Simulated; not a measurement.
C₄H₄F₆O: molecular dynamics (part 1 of 3)

- system: C₄H₄F₆O, SMILES FCC(F)C(F)(F)OC(F)F
- method: RKS BLYP/6-31G*

The geometry comes from this level: PBE0-D4/def2-TZVP.

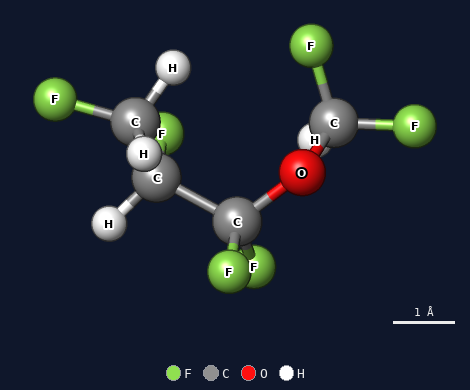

The starting structure (ball-and-stick view, seen at a tilt).

Results in brief:

| quantity | value |
| --- | --- |
| outcome | finished |
| mean temperature over the second half | 299 K |
| trajectory | 50 steps, 100 fs |
| ensemble | nve |
| temperature in the input | 500 K |
| time step | 2 fs |
| potential energy (last step) | −22556.3157 eV |
| SCF solution under orbital rotations (last step) | stable |
| largest force (length of the vector) (last step) | 2.310 eV/Å |
| dipole moment (last step) | 1.24 D |
| hardware | 5 CPU threads, shared host |
| wall time | 2.6 min (CPU time 7.1 min) |
| peak memory | 0.31 GiB |

Notes:

So short a trajectory is not equilibrated.

The input:
```yaml
crystal:
  periodic: [false, false, false]
  atoms:
    - {symbol: F, position_ang: [-1.638502, 1.530087, -2.032575]}
    - {symbol: C, position_ang: [-0.738767, 1.305106, -1.018324]}
    - {symbol: C, position_ang: [-1.110787, 0.030854, -0.305242]}
    - {symbol: F, position_ang: [-0.801422, -1.059487, -1.084853]}
    - {symbol: C, position_ang: [-0.379704, -0.121775, 1.028225]}
    - {symbol: F, position_ang: [-0.793323, 0.845247, 1.853974]}
    - {symbol: F, position_ang: [-0.711846, -1.305795, 1.579031]}
    - {symbol: O, position_ang: [0.987423, 0.004584, 0.972017]}
    - {symbol: C, position_ang: [1.727608, -0.990934, 0.368622]}
    - {symbol: F, position_ang: [2.148748, -0.556967, -0.831641]}
    - {symbol: F, position_ang: [2.809348, -1.185806, 1.124413]}
    - {symbol: H, position_ang: [0.261786, 1.219858, -1.447636]}
    - {symbol: H, position_ang: [-0.773796, 2.148123, -0.323306]}
    - {symbol: H, position_ang: [-2.185231, 0.010260, -0.100396]}
    - {symbol: H, position_ang: [1.176867, -1.924155, 0.246993]}
basis:
  gaussian: {orbitals: "6-31G*"}
hamiltonian: {xc: {name: BLYP}}
md: {timestep: 2 fs, n_steps: 50, ensemble: nve, temperature: 500, initial_velocities: maxwell_boltzmann, seed: 597}
```

Command:
```bash
dft run in.yaml --threads 5 --pin off --events-out ev --progress --plain --max-ram 66560MiB --backend cpu
```

The program's output:
```
Functional definition: BLYP
  name "BLYP"
  cite "Becke, Phys. Rev. A 38, 3098 (1988) doi:10.1103/PhysRevA.38.3098"
  cite "Lee, Yang & Parr, Phys. Rev. B 37, 785 (1988) doi:10.1103/PhysRevB.37.785"
  parameter beta = 0.0042
  parameter a = 0.04918
  parameter b = 0.132
  parameter c = 0.2533
  parameter d = 0.349
  exchange = b88_x(beta = beta)
  correlation = lyp_c(a = a, b = b, c = c, d = d)
1731 factors; their error is unknown
mean field evaluation 1: about -22549.9736 eV, gradient 6.5e1 eV
mean field evaluation 2: about -22541.5598 eV, gradient 9.8e1 eV
mean field evaluation 4: about -22556.7761 eV, gradient 4.3e0 eV
mean field evaluation 8: about -22556.8113 eV, gradient 1.9e-1 eV
mean field evaluation 16: about -22556.6652 eV, gradient 4.5e-3 eV
mean field -22556.66522427 eV, -828.9421575350 hartree, gradient 2.2e-5 eV, S^2 0.000000; 0 other end points of the search recorded, 0 dependent functions left out
the calculation of the forces begins
reference -22556.66546651 eV, -828.9421664372 hartree; 45, 45 occupied and 128, 128 virtual orbitals, 1731 factors
md step     0: t =     0.00 fs  T =   500.0 K  F+E_penalty+E_count = -22556.66522427 eV  E_kin = 0.840190 eV  conserved = -22555.82503427 eV  (31 SCF iters)
these checks for a lower state are left out or cut short: starts, cluster_reference, orbital_swaps, neighbouring_geometries, increment
1731 factors; their error is unknown
mean field -22556.52284254 eV, -828.9369251030 hartree, gradient 1.3e-5 eV, S^2 0.000000; 0 other end points of the search recorded, 0 dependent functions left out
the calculation of the forces begins
reference -22556.52308570 eV, -828.9369340390 hartree; 45, 45 occupied and 128, 128 virtual orbitals, 1731 factors
md step     1: t =     2.00 fs  T =   430.2 K  F+E_penalty+E_count = -22556.52284254 eV  E_kin = 0.722947 eV  conserved = -22555.79989529 eV  (31 SCF iters)
[... from here on the SCF iterations and repeated set-up lines of each step are left out, up to the last step ...]
md step     2: t =     4.00 fs  T =   363.8 K  F+E_penalty+E_count = -22556.40825480 eV  E_kin = 0.611338 eV  conserved = -22555.79691676 eV  (31 SCF iters)
md step     3: t =     6.00 fs  T =   337.0 K  F+E_penalty+E_count = -22556.38134078 eV  E_kin = 0.566297 eV  conserved = -22555.81504343 eV  (32 SCF iters)
md step     4: t =     8.00 fs  T =   270.8 K  F+E_penalty+E_count = -22556.24034851 eV  E_kin = 0.454994 eV  conserved = -22555.78535427 eV  (32 SCF iters)
md step     5: t =    10.00 fs  T =   289.0 K  F+E_penalty+E_count = -22556.30271018 eV  E_kin = 0.485631 eV  conserved = -22555.81707878 eV  (32 SCF iters)
md step     6: t =    12.00 fs  T =   284.7 K  F+E_penalty+E_count = -22556.28358813 eV  E_kin = 0.478332 eV  conserved = -22555.80525579 eV  (32 SCF iters)
md step     7: t =    14.00 fs  T =   266.7 K  F+E_penalty+E_count = -22556.24547574 eV  E_kin = 0.448174 eV  conserved = -22555.79730129 eV  (32 SCF iters)
md step     8: t =    16.00 fs  T =   289.4 K  F+E_penalty+E_count = -22556.30358431 eV  E_kin = 0.486240 eV  conserved = -22555.81734410 eV  (32 SCF iters)
md step     9: t =    18.00 fs  T =   242.2 K  F+E_penalty+E_count = -22556.20537693 eV  E_kin = 0.407049 eV  conserved = -22555.79832762 eV  (32 SCF iters)
md step    10: t =    20.00 fs  T =   227.4 K  F+E_penalty+E_count = -22556.19441879 eV  E_kin = 0.382080 eV  conserved = -22555.81233874 eV  (32 SCF iters)
md step    11: t =    22.00 fs  T =   206.6 K  F+E_penalty+E_count = -22556.15618991 eV  E_kin = 0.347113 eV  conserved = -22555.80907653 eV  (33 SCF iters)
md step    12: t =    24.00 fs  T =   165.4 K  F+E_penalty+E_count = -22556.07214818 eV  E_kin = 0.277898 eV  conserved = -22555.79425000 eV  (32 SCF iters)
md step    13: t =    26.00 fs  T =   200.0 K  F+E_penalty+E_count = -22556.14624417 eV  E_kin = 0.336042 eV  conserved = -22555.81020174 eV  (33 SCF iters)
md step    14: t =    28.00 fs  T =   216.3 K  F+E_penalty+E_count = -22556.16894807 eV  E_kin = 0.363421 eV  conserved = -22555.80552693 eV  (33 SCF iters)
md step    15: t =    30.00 fs  T =   258.6 K  F+E_penalty+E_count = -22556.23704044 eV  E_kin = 0.434572 eV  conserved = -22555.80246888 eV  (32 SCF iters)
md step    16: t =    32.00 fs  T =   327.1 K  F+E_penalty+E_count = -22556.36420725 eV  E_kin = 0.549727 eV  conserved = -22555.81447989 eV  (33 SCF iters)
md step    17: t =    34.00 fs  T =   344.3 K  F+E_penalty+E_count = -22556.37850341 eV  E_kin = 0.578499 eV  conserved = -22555.80000425 eV  (32 SCF iters)
md step    18: t =    36.00 fs  T =   384.2 K  F+E_penalty+E_count = -22556.45581333 eV  E_kin = 0.645658 eV  conserved = -22555.81015538 eV  (32 SCF iters)
md step    19: t =    38.00 fs  T =   383.2 K  F+E_penalty+E_count = -22556.45944533 eV  E_kin = 0.643910 eV  conserved = -22555.81553501 eV  (53 SCF iters)
md step    20: t =    40.00 fs  T =   344.1 K  F+E_penalty+E_count = -22556.37389584 eV  E_kin = 0.578299 eV  conserved = -22555.79559713 eV  (32 SCF iters)
md step    21: t =    42.00 fs  T =   333.1 K  F+E_penalty+E_count = -22556.37379345 eV  E_kin = 0.559782 eV  conserved = -22555.81401169 eV  (32 SCF iters)
md step    22: t =    44.00 fs  T =   290.0 K  F+E_penalty+E_count = -22556.28306870 eV  E_kin = 0.487338 eV  conserved = -22555.79573072 eV  (32 SCF iters)
md step    23: t =    46.00 fs  T =   302.1 K  F+E_penalty+E_count = -22556.30862641 eV  E_kin = 0.507622 eV  conserved = -22555.80100462 eV  (32 SCF iters)
md step    24: t =    48.00 fs  T =   340.0 K  F+E_penalty+E_count = -22556.38407458 eV  E_kin = 0.571269 eV  conserved = -22555.81280559 eV  (32 SCF iters)
md step    25: t =    50.00 fs  T =   358.4 K  F+E_penalty+E_count = -22556.39608122 eV  E_kin = 0.602327 eV  conserved = -22555.79375377 eV  (32 SCF iters)
md step    26: t =    52.00 fs  T =   405.0 K  F+E_penalty+E_count = -22556.49776351 eV  E_kin = 0.680576 eV  conserved = -22555.81718741 eV  (32 SCF iters)
md step    27: t =    54.00 fs  T =   394.3 K  F+E_penalty+E_count = -22556.46544516 eV  E_kin = 0.662615 eV  conserved = -22555.80282975 eV  (32 SCF iters)
md step    28: t =    56.00 fs  T =   378.9 K  F+E_penalty+E_count = -22556.44054567 eV  E_kin = 0.636661 eV  conserved = -22555.80388499 eV  (33 SCF iters)
md step    29: t =    58.00 fs  T =   361.5 K  F+E_penalty+E_count = -22556.42020647 eV  E_kin = 0.607534 eV  conserved = -22555.81267205 eV  (32 SCF iters)
md step    30: t =    60.00 fs  T =   306.2 K  F+E_penalty+E_count = -22556.31079610 eV  E_kin = 0.514548 eV  conserved = -22555.79624856 eV  (32 SCF iters)
md step    31: t =    62.00 fs  T =   280.0 K  F+E_penalty+E_count = -22556.28153500 eV  E_kin = 0.470488 eV  conserved = -22555.81104730 eV  (32 SCF iters)
md step    32: t =    64.00 fs  T =   246.7 K  F+E_penalty+E_count = -22556.21677120 eV  E_kin = 0.414615 eV  conserved = -22555.80215617 eV  (33 SCF iters)
md step    33: t =    66.00 fs  T =   229.3 K  F+E_penalty+E_count = -22556.18653187 eV  E_kin = 0.385374 eV  conserved = -22555.80115814 eV  (33 SCF iters)
md step    34: t =    68.00 fs  T =   242.3 K  F+E_penalty+E_count = -22556.21463355 eV  E_kin = 0.407126 eV  conserved = -22555.80750713 eV  (32 SCF iters)
md step    35: t =    70.00 fs  T =   243.9 K  F+E_penalty+E_count = -22556.21281433 eV  E_kin = 0.409906 eV  conserved = -22555.80290804 eV  (32 SCF iters)
md step    36: t =    72.00 fs  T =   255.1 K  F+E_penalty+E_count = -22556.23854010 eV  E_kin = 0.428703 eV  conserved = -22555.80983746 eV  (32 SCF iters)
md step    37: t =    74.00 fs  T =   252.4 K  F+E_penalty+E_count = -22556.23014187 eV  E_kin = 0.424157 eV  conserved = -22555.80598488 eV  (32 SCF iters)
md step    38: t =    76.00 fs  T =   235.1 K  F+E_penalty+E_count = -22556.19914887 eV  E_kin = 0.395066 eV  conserved = -22555.80408237 eV  (32 SCF iters)
md step    39: t =    78.00 fs  T =   225.8 K  F+E_penalty+E_count = -22556.18559423 eV  E_kin = 0.379456 eV  conserved = -22555.80613861 eV  (32 SCF iters)
md step    40: t =    80.00 fs  T =   207.1 K  F+E_penalty+E_count = -22556.15347888 eV  E_kin = 0.348018 eV  conserved = -22555.80546113 eV  (32 SCF iters)
md step    41: t =    82.00 fs  T =   196.9 K  F+E_penalty+E_count = -22556.13648636 eV  E_kin = 0.330903 eV  conserved = -22555.80558356 eV  (33 SCF iters)
md step    42: t =    84.00 fs  T =   198.4 K  F+E_penalty+E_count = -22556.13514291 eV  E_kin = 0.333424 eV  conserved = -22555.80171854 eV  (33 SCF iters)
md step    43: t =    86.00 fs  T =   218.9 K  F+E_penalty+E_count = -22556.16982168 eV  E_kin = 0.367894 eV  conserved = -22555.80192751 eV  (33 SCF iters)
md step    44: t =    88.00 fs  T =   270.6 K  F+E_penalty+E_count = -22556.25747677 eV  E_kin = 0.454646 eV  conserved = -22555.80283092 eV  (33 SCF iters)
md step    45: t =    90.00 fs  T =   336.3 K  F+E_penalty+E_count = -22556.37113527 eV  E_kin = 0.565183 eV  conserved = -22555.80595250 eV  (33 SCF iters)
md step    46: t =    92.00 fs  T =   402.9 K  F+E_penalty+E_count = -22556.48590860 eV  E_kin = 0.677044 eV  conserved = -22555.80886447 eV  (32 SCF iters)
md step    47: t =    94.00 fs  T =   432.5 K  F+E_penalty+E_count = -22556.53563163 eV  E_kin = 0.726686 eV  conserved = -22555.80894609 eV  (31 SCF iters)
md step    48: t =    96.00 fs  T =   415.7 K  F+E_penalty+E_count = -22556.50730237 eV  E_kin = 0.698545 eV  conserved = -22555.80875706 eV  (32 SCF iters)
md step    49: t =    98.00 fs  T =   368.5 K  F+E_penalty+E_count = -22556.42560201 eV  E_kin = 0.619163 eV  conserved = -22555.80643878 eV  (32 SCF iters)
these checks for a lower state are left out or cut short: starts, cluster_reference, orbital_swaps, neighbouring_geometries, increment
1731 factors; their error is unknown
mean field -22556.31546291 eV, -828.9293040421 hartree, gradient 1.5e-5 eV, S^2 0.000000; 0 other end points of the search recorded, 0 dependent functions left out
the calculation of the forces begins
reference -22556.31570512 eV, -828.9293129431 hartree; 45, 45 occupied and 128, 128 virtual orbitals, 1731 factors
1731 factors; their error is unknown
mean field evaluation 416: about -22556.3150 eV, gradient 4.8e-1 eV
mean field -22556.31546291 eV, -828.9293040421 hartree, gradient 1.5e-5 eV, S^2 0.000000; 1 other end points of the search recorded, 0 dependent functions left out
the calculation of the forces begins
reference -22556.31570512 eV, -828.9293129431 hartree; 45, 45 occupied and 128, 128 virtual orbitals, 1731 factors
md step    50: t =   100.00 fs  T =   304.5 K  F+E_penalty+E_count = -22556.31546291 eV  E_kin = 0.511665 eV  conserved = -22555.80379775 eV  (51 SCF iters)
```

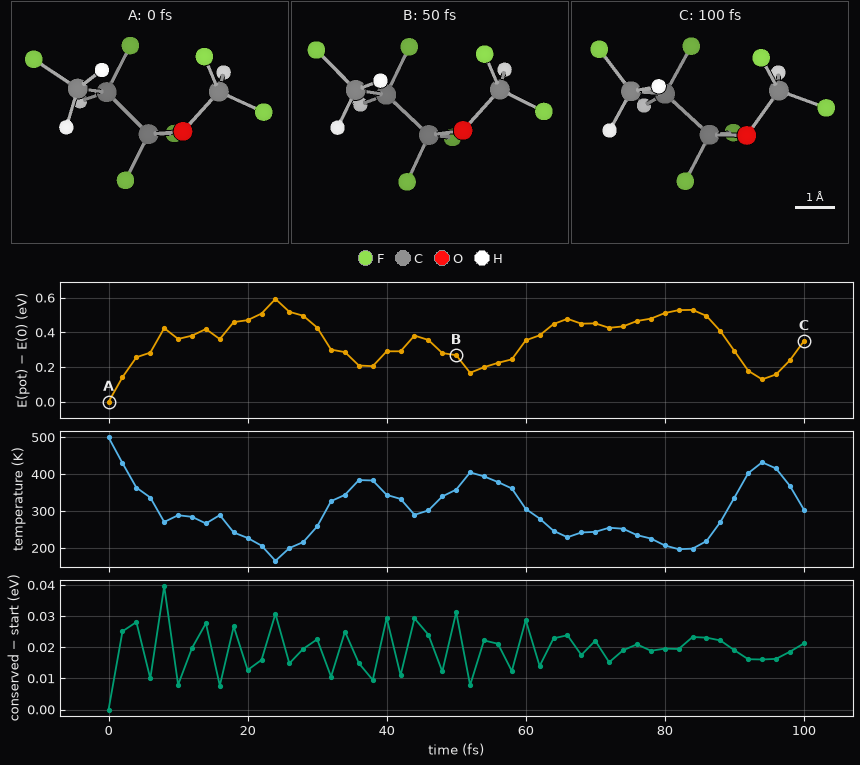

Frames of the molecular dynamics (ball-and-stick, seen at a tilt) above the curves, on which the letters mark them. The trajectory kept here has 51 frames over 100 fs. The temperature starts at 500 K, ranges from 165 to 500 K and averages 299 K over the second half. The potential energy ends 0.350 eV above its first value. The conserved quantity stays within 0.04 eV. After an unweighted best fit of the last frame on the first, the root-mean-square displacement is 0.21 Å, and H13 has moved furthest (0.43 Å).

```
Total energy: -22556.31570512 eV, -828.9293129431 hartree
Atom 0 at    -1.474542     1.419063    -2.211174 Å, force    -0.967111     0.105299    -0.841825 eV/Å
Atom 1 at    -0.945478     1.394486    -0.960981 Å, force     0.560240     0.215170     1.778288 eV/Å
Atom 2 at    -1.191469     0.047687    -0.242808 Å, force     0.392656    -0.070806     0.120342 eV/Å
Atom 3 at    -0.770377    -1.024117    -1.063655 Å, force    -0.422056     0.274217    -0.236698 eV/Å
Atom 4 at    -0.318478    -0.085106     1.048157 Å, force    -1.067759    -0.174586     0.782719 eV/Å
Atom 5 at    -0.811321     0.836181     1.903886 Å, force     0.213378     0.893661     0.594698 eV/Å
Atom 6 at    -0.747266    -1.320899     1.568940 Å, force     0.823674    -0.073812     0.037844 eV/Å
Atom 7 at     1.102719     0.042577     1.085773 Å, force    -2.172903    -0.713631    -0.324619 eV/Å
Atom 8 at     1.702665    -1.017017     0.349987 Å, force     1.290282     1.339628     0.915314 eV/Å
Atom 9 at     2.061556    -0.492319    -0.830185 Å, force     0.300429     0.070525    -1.378035 eV/Å
Atom 10 at     2.861813    -1.270756     1.036480 Å, force    -0.345494    -0.626769    -0.105575 eV/Å
Atom 11 at     0.141758     1.449730    -1.070435 Å, force     0.372764     0.329513     0.058031 eV/Å
Atom 12 at    -1.306242     2.255153    -0.278642 Å, force     0.265103    -0.951398    -0.978665 eV/Å
Atom 13 at    -2.252917    -0.122378     0.115807 Å, force     0.812765     0.097055    -0.571660 eV/Å
Atom 14 at     1.045135    -1.859083     0.206719 Å, force    -0.055969    -0.714064     0.149841 eV/Å
Dipole moment:    -0.246858     0.053426     0.052086 e Å
```

Trajectory as extended XYZ (Å, eV, eV/Å), 31 of the 51 frames kept, from step=0 to step=50:
```
15
Properties=species:S:1:pos:R:3:forces:R:3 step=0 time_fs=0.0 energy=-22556.66522 temperature=500.0
F    -1.6385    1.5301   -2.0326   -0.7213   0.1718  -0.8281
C    -0.7388    1.3051   -1.0183    0.3062   0.2379   0.1548
C    -1.1108    0.0309   -0.3052   -0.2015   0.3420   0.3996
F    -0.8014   -1.0595   -1.0849    0.2637  -0.9356  -0.7083
C    -0.3797   -0.1218    1.0282   -0.1920   0.0474  -0.6068
F    -0.7933    0.8452    1.8540   -0.4731   1.1450   0.9021
F    -0.7118   -1.3058    1.5790   -0.3796  -1.3406   0.5464
O     0.9874    0.0046    0.9720    0.5066   0.8604   0.3765
C     1.7276   -0.9909    0.3686   -0.4325  -0.7279  -0.0537
F     2.1487   -0.5570   -0.8316    0.3500   0.4333  -1.2979
F     2.8093   -1.1858    1.1244    1.0750  -0.2595   0.8242
H     0.2618    1.2199   -1.4476    0.3768  -0.0574  -0.0295
H    -0.7738    2.1481   -0.3233    0.0676   0.2724   0.2784
H    -2.1852    0.0103   -0.1004   -0.3500   0.0646   0.0591
H     1.1769   -1.9242    0.2470   -0.1960  -0.2539  -0.0166
15
Properties=species:S:1:pos:R:3:forces:R:3 step=2 time_fs=4.0 energy=-22556.40825 temperature=363.8
F    -1.6272    1.5029   -2.0192   -0.6465   0.0293  -0.9992
C    -0.7349    1.2904   -1.0102    2.3434   1.2649   0.5618
C    -1.0569    0.0179   -0.2937   -1.9653   0.8103   0.2643
F    -0.8066   -1.0442   -1.1040    0.6748  -1.5248  -0.7805
C    -0.3828   -0.1266    1.0455   -0.1328   0.1241  -0.7043
F    -0.7686    0.8790    1.8692   -0.3442   0.1828   0.4504
F    -0.7268   -1.3277    1.5701   -0.3121  -0.7516   0.7482
O     0.9652   -0.0102    0.9310    0.8068   1.7251   1.4615
C     1.6958   -0.9840    0.3607    0.3168  -1.8476  -0.2007
F     2.1413   -0.5463   -0.8311    0.4178   0.2968  -1.3185
F     2.8041   -1.1690    1.1358    0.0690  -0.3831   0.2258
H     0.3646    1.2545   -1.4155   -1.6776   0.0762   0.5090
H    -0.8288    2.1342   -0.2749    0.2585  -0.3015  -0.3765
H    -2.1318    0.0018   -0.0766   -0.4460   0.1285  -0.0233
H     1.0964   -1.9145    0.2159    0.6375   0.1706   0.1820
```

Hardware: 5 threads of AMD EPYC 7R13. The machine was shared with other jobs. The program was a development build.
